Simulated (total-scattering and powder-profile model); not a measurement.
# Small-angle scattering by a nanoparticle of TiCo₃

A sphere 2.4 nm across, with 617 atoms, was cut from crystalline TiCo₃, and its scattering of X-rays was summed over all pairs of atoms. It lies in vacuum.

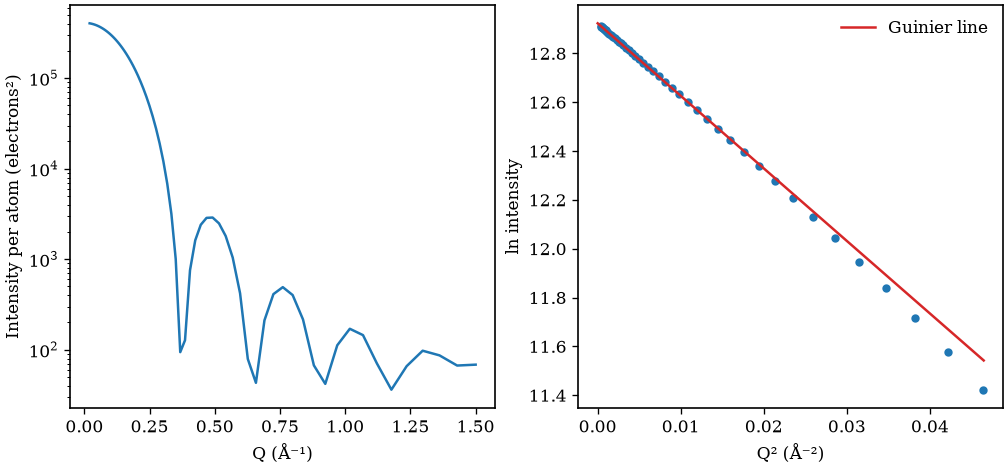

At small Q the intensity follows exp(−Q²R_g²/3). The slope of ln I against Q² is −29.7 Å², so R_g = √(3 × 29.7) = 9.4 Å; the atoms' positions give 9.3 Å. For a smooth sphere R_g = √(3/5) R, 9.3 Å for the radius of 12 Å. The first minimum, at 0.37 Å⁻¹, tells the size too: a sphere has it where QR = 4.49, so R = 12.0 Å. The structure is taken as given: this run doesn't tell whether it is the form that the compound takes at room conditions.

Values given without a source come from calculations.
